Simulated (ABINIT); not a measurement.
# Beyond one shot: InP (F-43m)

How far does self-consistency move the gap of InP (F-43m)?

Program: ABINIT 10.8.3. Level of theory: PBE and many-body steps on it, plane waves. Results are calculated unless marked as measured.

## (1) Set-up

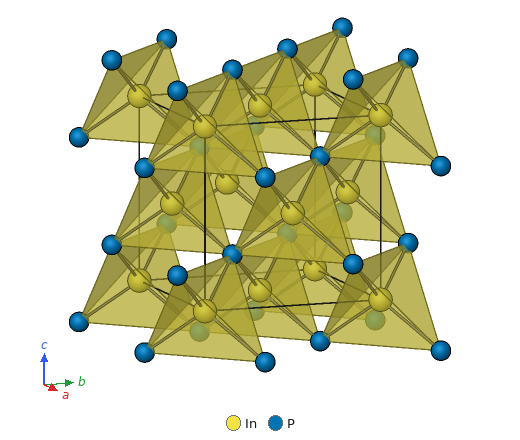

The starting structure, seen slightly off an axis (indium yellow, phosphorus blue). This picture shows the conventional cell, with its axes. Some periodic images of atoms are drawn too.

The cell and positions come from the Crystallography Open Database and are kept as given unless a step says otherwise.

## (2) Empty states on the mesh, 4×4×4 mesh, 395 bands

This step: ABINIT 10.8.3; DFT, PBE, plane waves, norm-conserving pseudopotentials.

The sums over transitions need many empty states on a uniform mesh; this step solves for them.

run.abi reads:

```
acell 3*1.0 Angstrom
rprim 
  -0.000000000000 2.934350000000 2.934350000000
  2.934350000000 -0.000000000000 2.934350000000
  2.934350000000 2.934350000000 -0.000000000000
ntypat 2
znucl 49 15
natom 2
typat 1 2
xred 
  0.000000000000 0.000000000000 0.000000000000
  0.250000000000 0.250000000000 0.250000000000
pp_dirpath "pseudos"
pseudos "In.upf, P.upf"
ecut 33
ngkpt 4 4 4
nshiftk 1
shiftk 0 0 0
kptopt 1
chksymbreak 0
irdden 1
istwfk *1
nband 395
prtvol 0
optdriver 6
gwr_task "HDIAGO"
paral_kgb 0
occopt 1
indata_prefix "in"
outdata_prefix "out"
tmpdata_prefix "tmp"
```

On the command line:

```sh
$ OMP_NUM_THREADS=1 mpirun -n 8 abinit run.abi > log
```

Log:

```text
.Version 10.8.3 of ABINIT. v10.8.2 released Aug 2026.

 Symmetries : space group F-4 3 m (#216); Bravais cF (face-center cubic)
[... echo of the input left out ...]
== DATASET  1 ==================================================================
-   mpi_nproc: 8, omp_nthreads: 1 (-1 if OMP is not activated)

--- !DatasetInfo
iteration_state: {dtset: 1, }
dimensions: {natom: 2, nkpt: 8, mband: 395, nsppol: 1, nspinor: 1, nspden: 1, mpw: 3119, }
cutoff_energies: {ecut:  33.0, pawecutdg:  -1.0, }
[...]
Direct band gap semiconductor
 Fundamental gap:     0.688 (eV)
   VBM:     4.922 (eV) at k: [ 0.0000E+00,  0.0000E+00,  0.0000E+00]
   CBM:     5.610 (eV) at k: [ 0.0000E+00,  0.0000E+00,  0.0000E+00]
 Direct gap:         0.688 (eV) at k: [ 0.0000E+00,  0.0000E+00,  0.0000E+00]

== END DATASET(S) ==============================================================
================================================================================

 -outvars: echo values of variables after computation  --------
           etotal      0.0000000000E+00
            nband         395
             nkpt           8
          spgroup         216
 [... the other variables as echoed above ...]

 Calculation completed.
```

Wall time 19 s (8 MPI ranks of AMD EPYC 7B13 (Zen 3), shared host); peak memory 4.7 GiB.

Numbers from this step:

```
gap                                                           : 0.6876 eV
k of the valence top                                          : 0, 0, 0
k of the conduction bottom                                    : 0, 0, 0
least direct gap                                              : 0.6876 eV
k points computed                                             : 8
lowest point of the top converged band, above the valence top : 207.0237 eV
```

On this mesh the gap is 0.688 eV.

The density comes from a self-consistent run that is not shown.

## (3) Screening, 4×4×4 mesh, 387 bands, screening to 359.2 eV

The RPA dielectric matrix is built and inverted for each q.

This step: RPA screening on PBE, plane waves, norm-conserving pseudopotentials.

Edit run.abi of step 2 so:

```diff
@@ -20,10 +20,11 @@
 chksymbreak 0
-irdden 1
 istwfk *1
-nband 395
-prtvol 0
-optdriver 6
-gwr_task "HDIAGO"
-paral_kgb 0
 occopt 1
+irdwfk 1
+optdriver 3
+nband 387
+ecuteps 13.2
+inclvkb 2
+awtr 1
+symchi 1
 indata_prefix "in"
```

Log:

```text
.Version 10.8.3 of ABINIT. v10.8.2 released Aug 2026.

 Symmetries : space group F-4 3 m (#216); Bravais cF (face-center cubic)
[... echo of the input left out ...]
== DATASET  1 ==================================================================
-   mpi_nproc: 8, omp_nthreads: 1 (-1 if OMP is not activated)

--- !DatasetInfo
iteration_state: {dtset: 1, }
dimensions: {natom: 2, nkpt: 8, mband: 387, nsppol: 1, nspinor: 1, nspden: 1, mpw: 3119, }
cutoff_energies: {ecut:  33.0, pawecutdg:  -1.0, }
electrons: {nelect:   2.60000000E+01, charge:   0.00000000E+00, occopt:   1.00000000E+00, tsmear:   1.00000000E-02, }

 SCREENING: Calculation of the susceptibility and dielectric matrices

 Based on a program developped by R.W. Godby, V. Olevano, G. Onida, and L. Reining.
 Incorporated in ABINIT by V. Olevano, G.-M. Rignanese, and M. Torrent.
.Using double precision arithmetic ; gwpc =  8

[... cell and pseudopotentials left out ...]
--------------------------------------------------------------------------------

 ==== K-mesh for the wavefunctions ====
 Number of points in the irreducible wedge :     8
[... list of points left out ...]
 Together with 24 symmetry operations and time-reversal symmetry
 yields    64 points in the full Brillouin Zone.

 ==== Q-mesh for the screening function ====
 Number of points in the irreducible wedge :     8
[... list of points left out ...]
 Together with 24 symmetry operations and time-reversal symmetry
 yields    64 points in the full Brillouin Zone.

 setmesh: FFT mesh size selected  =    36x   36x   36
          total number of points  =        46656

 vcoul_init : cutoff-mode = AUXILIARY_FUNCTION
 q-points for optical limit:   1
     1)      0.000010    0.000020    0.000030

- screening: taking advantage of time-reversal symmetry
- Maximum band index for partially occupied states nbvw = 13
- Remaining bands to be divided among processors   nbcw = 374
- Number of bands treated by each node ~46

 Number of electrons calculated from density =   26.0000; Expected =   26.0000
 average of density, n =  0.076245
 r_s =    1.4630
 omega_plasma =   26.6355 [eV]

 calculating chi0 at frequencies [eV] :
  1    0.000000E+00    0.000000E+00
  2    0.000000E+00    2.663552E+01

--------------------------------------------------------------------------------
  q-point number  1        q = ( 0.000000, 0.000000, 0.000000) [r.l.u.]
--------------------------------------------------------------------------------
[... chi0 elements left out ...]
 For q-point:  0.000010 0.000020 0.000030
  dielectric constant =  47.1745
  dielectric constant without local fields =  49.8136

  Average fulfillment of the sum rule on Im[epsilon] for q-point    1 :     93.15  [%]
[... wings left out ...]
  q-point number  2        q = ( 0.250000, 0.000000, 0.000000) [r.l.u.]
--------------------------------------------------------------------------------
[... chi0 elements left out ...]
  Average fulfillment of the sum rule on Im[epsilon] for q-point    2 :     98.61  [%]

 [... 6 further q-points ...]
```

It took 3 min on 8 MPI ranks; peak memory 3.9 GiB.

Numbers from this step:

```
ε∞ with local fields, on this mesh, along the program's q direction : 47.17
the same without local fields                                       : 49.81
plasma frequency                                                    : 26.64 eV
plane waves in the screening matrix                                 : 749
```

Local fields lower ε∞ by 5 %. On a Γ-centred mesh this coarse the value itself is usually too large, while a short band sum pulls it down.

## (4) G0W0

The self-energy is evaluated for the states that the input lists, and the levels follow from it, in one-shot runs by the linearised quasiparticle equation.

This step: G0W0 on PBE, plane waves, norm-conserving pseudopotentials.

Edit run.abi of step 3 so:

```diff
@@ -23,8 +23,19 @@
 irdwfk 1
-optdriver 3
+optdriver 4
 nband 387
+gwcalctyp 0
+ecutsigx 33
+symsigma 1
+nkptgw 3
+kptgw 
+  0.0000000000 0.0000000000 0.0000000000
+  0.5000000000 0.0000000000 0.0000000000
+  0.5000000000 0.5000000000 0.0000000000
+bdgw 
+  11 17
+  12 16
+  12 15
 ecuteps 13.2
-inclvkb 2
-awtr 1
-symchi 1
+irdscr 1
+ppmodel 1
 indata_prefix "in"
```

Log:

```text
.Version 10.8.3 of ABINIT. v10.8.2 released Aug 2026.

 Symmetries : space group F-4 3 m (#216); Bravais cF (face-center cubic)
[... echo of the input left out ...]
== DATASET  1 ==================================================================
-   mpi_nproc: 8, omp_nthreads: 1 (-1 if OMP is not activated)

--- !DatasetInfo
iteration_state: {dtset: 1, }
dimensions: {natom: 2, nkpt: 8, mband: 387, nsppol: 1, nspinor: 1, nspden: 1, mpw: 3119, }
cutoff_energies: {ecut:  33.0, pawecutdg:  -1.0, }
electrons: {nelect:   2.60000000E+01, charge:   0.00000000E+00, occopt:   1.00000000E+00, tsmear:   1.00000000E-02, }

 SIGMA: Calculation of the GW corrections

 Based on a program developped by R.W. Godby, V. Olevano, G. Onida, and L. Reining.
 Incorporated in ABINIT by V. Olevano, G.-M. Rignanese, and M. Torrent.
.Using double precision arithmetic ; gwpc =  8

[... cell and pseudopotentials left out ...]
--------------------------------------------------------------------------------

 ==== K-mesh for the wavefunctions ====
 Number of points in the irreducible wedge :     8
[... list of points left out ...]
 Together with 24 symmetry operations and time-reversal symmetry
 yields    64 points in the full Brillouin Zone.

 ==== Q-mesh for screening function ====
 Number of points in the irreducible wedge :     8
[... list of points left out ...]
 Together with 24 symmetry operations and time-reversal symmetry
 yields    64 points in the full Brillouin Zone.

 vcoul_init : cutoff-mode = AUXILIARY_FUNCTION
 q-points for optical limit:   1
     1)      0.000010    0.000020    0.000030
 setmesh: FFT mesh size selected  =    45x   45x   45
          total number of points  =        91125

 Number of electrons calculated from density =   26.0000; Expected =   26.0000
 average of density, n =  0.076245
 r_s =    1.4630
 omega_plasma =   26.6355 [eV]

 === KS Band Gaps ===
  >>>> For spin  1
   Minimum direct gap =   0.6876 [eV], located at k-point      :   0.0000  0.0000  0.0000
   Fundamental gap    =   0.6876 [eV], Top of valence bands at :   0.0000  0.0000  0.0000
                                       Bottom of conduction at :   0.0000  0.0000  0.0000
 SIGMA fundamental parameters:
 PLASMON POLE MODEL  1
 number of plane-waves for SigmaX                 3119
 number of plane-waves for SigmaC and W            749
 number of plane-waves for wavefunctions          3119
 number of bands                                   387
 number of independent spin polarizations            1
 number of spinorial components                      1
 number of k-points in IBZ                           8
 number of q-points in IBZ                           8
 number of symmetry operations                      24
 number of k-points in BZ                           64
 number of q-points in BZ                           64
 number of frequencies for dSigma/dE                 9
 frequency step for dSigma/dE [eV]                0.25
 number of omega for Sigma on real axis              0
 max omega for Sigma on real axis  [eV]           0.00
 zcut for avoiding poles [eV]                     0.10

 EPSILON^-1 parameters (SCR file):
 dimension of the eps^-1 matrix on file            749
 dimension of the eps^-1 matrix used               749
 number of plane-waves for wavefunctions          3119
 number of bands                                   387
 number of q-points in IBZ                           8
 number of frequencies                               2
 number of real frequencies                          1
 number of imag frequencies                          1

 matrix elements of self-energy operator (all in [eV])

 Perturbative Calculation

--- !SelfEnergy_ee
iteration_state: {dtset: 1, }
kpoint     : [   0.000,    0.000,    0.000, ]
spin       : 1
KS_gap     :    0.688
QP_gap     :    1.354
Delta_QP_KS:    0.667
data: !SigmaeeData |
     Band     E0 <VxcDFT>   SigX SigC(E0)      Z dSigC/dE  Sig(E)    E-E0       E
       11   4.922 -12.904 -14.799   0.928   0.775  -0.290 -13.653  -0.749   4.174
       12   4.922 -12.904 -14.799   0.928   0.775  -0.290 -13.653  -0.749   4.174
       13   4.922 -12.904 -14.799   0.928   0.775  -0.290 -13.653  -0.749   4.174
       14   5.610 -11.727  -7.731  -4.100   0.790  -0.266 -11.809  -0.082   5.528
       15   9.010 -10.776  -6.305  -4.430   0.794  -0.260 -10.743   0.033   9.042
       16   9.010 -10.776  -6.305  -4.430   0.794  -0.260 -10.743   0.033   9.042
[...]
--- !SelfEnergy_ee
iteration_state: {dtset: 1, }
kpoint     : [   0.500,    0.000,    0.000, ]
spin       : 1
KS_gap     :    2.454
QP_gap     :    3.181
Delta_QP_KS:    0.727
data: !SigmaeeData |
     Band     E0 <VxcDFT>   SigX SigC(E0)      Z dSigC/dE  Sig(E)    E-E0       E
[...]
--- !SelfEnergy_ee
iteration_state: {dtset: 1, }
kpoint     : [   0.500,    0.500,    0.000, ]
spin       : 1
KS_gap     :    4.074
QP_gap     :    4.657
Delta_QP_KS:    0.583
data: !SigmaeeData |
     Band     E0 <VxcDFT>   SigX SigC(E0)      Z dSigC/dE  Sig(E)    E-E0       E
[...]
13   2.616 -11.399 -14.174   1.690   0.770  -0.298 -12.235  -0.836   1.780
       14   6.689  -9.195  -5.564  -3.944   0.807  -0.239  -9.447  -0.252   6.437
       15   7.190 -10.683  -6.692  -4.099   0.797  -0.255 -10.769  -0.086   7.104

== END DATASET(S) ==============================================================
================================================================================

 -outvars: echo values of variables after computation  --------
           etotal      0.0000000000E+00
            nband         387
             nkpt           8
          spgroup         216
 [... the other variables as echoed above ...]

 Calculation completed.
```

Run time: 3.6 min. Hardware: 8 MPI ranks; peak memory 5.5 GiB.

Numbers from this step:

| Property | Result |
| --- | --- |
| G0W0 gap on the points computed | 1.354 eV |
| starting gap on the mesh | 0.6876 eV |
| k of the valence top | 0, 0, 0 |
| k of the conduction bottom | 0, 0, 0 |
| Z at the valence top | 0.775 |
| Z at the conduction bottom | 0.79 |
| least direct G0W0 gap on the computed points | 1.354 eV |

The gap on the mesh goes from 0.69 eV to 1.35 eV, a correction of +0.67 eV.

(Part 1 of 2 ends here.)

[Paths, hosts, dates, memory and timing lines, banners, echoed tables and standing remarks are left out of the program output.]

[Logs are printed without paths, hosts, clocks, repeated set-up lines and the standing remarks that a program may print on its own settings, such as how far it seeks lower states.]

[Runs of the session that timed out or met a known fault of the program may be left out.]

[Hosts, paths, dates, database ids (printed as entryN), source tags and the programs' standing remarks are cut or masked in the printed files.]

[G0W0 gaps are taken among the corrected bands and points alone; a level outside them can change the order at an edge.]

[Where the unnamed code stands beside ABINIT at settings called matched, ABINIT's density can come from a denser mesh and the files from another edition; pairs whose starting gaps differed by over 0.03 eV were left out, so agreement reads better than it is.]
